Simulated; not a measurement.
# Formation energy of V_O in SnO₂

An O vacancy (V_O) in SnO₂ (P4₂/mnm), in a supercell of 72 atoms. The energies are r²SCAN results of an electronic-structure code. Zero on the horizontal axis is the valence edge.

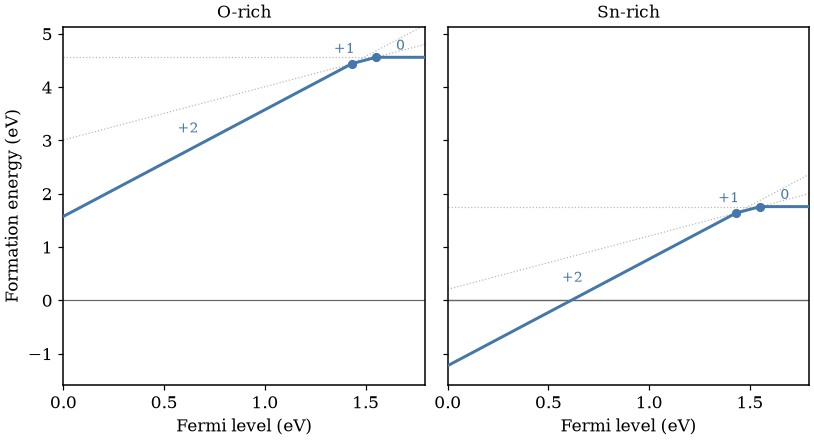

As the Fermi level rises through the gap, the lowest state goes +2 → +1 → 0. The transition levels are ε(+2/+1) = 1.43 eV and ε(+1/0) = 1.55 eV, counted from the valence edge. The range of +1 is narrower than the shift that the finite-size corrections give these levels, so it is uncertain. Going from O-rich to Sn-rich conditions lowers all formation energies by 2.80 eV and leaves the transition levels where they are. Dotted lines continue the other charge states. Under Sn-rich conditions the energy falls below zero for some positions of the Fermi level, where the crystal would take up the defect by itself. Compounds other than the host aren't considered in these limits. Charge states from +2 to −1 were run. In charge state −1 carriers would sit in a band of the host, so it is left out. The corrections for finite cell size reach 0.41 eV. The gap is 1.80 eV in r²SCAN, as a rule still less than the measured one.

Values given without a source come from calculations.

Wall times in the study that this comes from, which may hold more runs than are used here, all on 4 threads of Arm Neoverse V2, shared host:

| run | level | formula | atoms | charge | k-mesh | cutoff | runs | wall time |
| --- | --- | --- | --- | --- | --- | --- | --- | --- |
| relaxation of atoms | r2SCAN, spin-polarised | Sn24O47 | 71 | -1 | 1×1×1 | 500 eV | 1 | 6 min |
| relaxation of atoms | r2SCAN | Sn24O47 | 71 | 0 | 1×1×1 | 500 eV | 1 | 2 min |
| relaxation of atoms | r2SCAN, spin-polarised | Sn24O47 | 71 | +1 | 1×1×1 | 500 eV | 1 | 4.3 min |
| relaxation of atoms | r2SCAN | Sn24O47 | 71 | +2 | 1×1×1 | 500 eV | 1 | 2.6 min |
| relaxation of atoms and bands | r2SCAN | SnO2 | 6 | 0 | 2×2×3 | 500 eV | 1 | 5.2 s |
| SCF and fields at the nuclei, from a saved state | r2SCAN, spin-polarised | Sn24O47 | 71 | -1 | 2×2×2 | 500 eV | 1 | 5.8 min |
| SCF, from a saved state | r2SCAN | Sn24O47 | 71 | 0 | 2×2×2 | 500 eV | 4 | 2.2 to 2.7 min each |
| SCF and fields at the nuclei, from a saved state | r2SCAN, spin-polarised | Sn24O47 | 71 | +1 | 2×2×2 | 500 eV | 1 | 5.8 min |
| SCF, from a saved state | r2SCAN | Sn24O47 | 71 | +2 | 2×2×2 | 500 eV | 1 | 2.2 min |
| SCF and bands | r2SCAN | SnO2 | 6 | 0 | 4×4×6 | 500 eV | 1 | 2.8 s |
| place-levels (post-processing) | r2SCAN | Sn24O47 | 71 | 0 | – | – | 1 | 0.39 s |

Each time is that of one step. Some steps read the files of earlier runs, which need not all be listed here.
